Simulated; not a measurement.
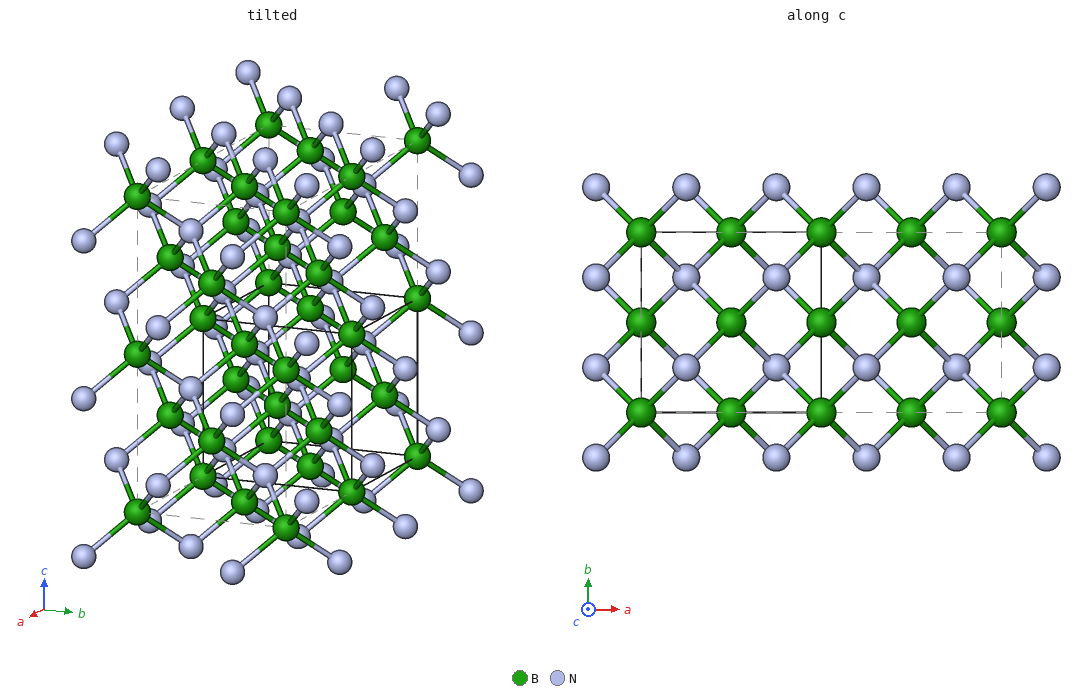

An orthographic ball-and-stick view of the structure, slightly off an axis and along the c axis. Solid lines give the conventional unit cell, repeated here 2×1×2 times. Some neighbours outside the box are added. Cell: a = 3.502 Å, b = 3.502 Å, c = 3.502 Å, α = 90.00°, β = 90.00°, γ = 90.00°.

State composition, symmetry and coordination.

The stoichiometry is BN. The structure has F-43m (No. 216) symmetry and a face-centred cubic lattice. The arrangement is known as zinc blende (sphalerite type). The cell comprises 4 formula units: 4 B, 4 N. B is linked to four N in a tetrahedral arrangement at about 1.5 Å. N bonds to four B in a tetrahedral arrangement at about 1.5 Å. The bonds build a three-dimensional framework.

The starting point was a structure listed in the Materials Project. It was relaxed with the program, DFT LDA, scalar-relativistic, plane waves, PAW under a constraint or pressure on the cell, so some stress remains.

At this level of theory the cell isn't at rest (compressed, at 30 GPa), so its distances can differ from those at equilibrium, the more so the softer the solid.

Run time: the LDA cell relaxation behind this (2 atoms in its input) took 15 s of wall time on one thread of Intel Xeon at 2.5 GHz (Skylake/Cascade Lake), with a peak memory of 0.29 GiB. Command: `dft run input.yaml --threads 1 --pin off --max-ram 3072MiB --backend cpu --events-out ev --progress --plain --runs-dir out`. The host was shared with other jobs. The program was a development build.
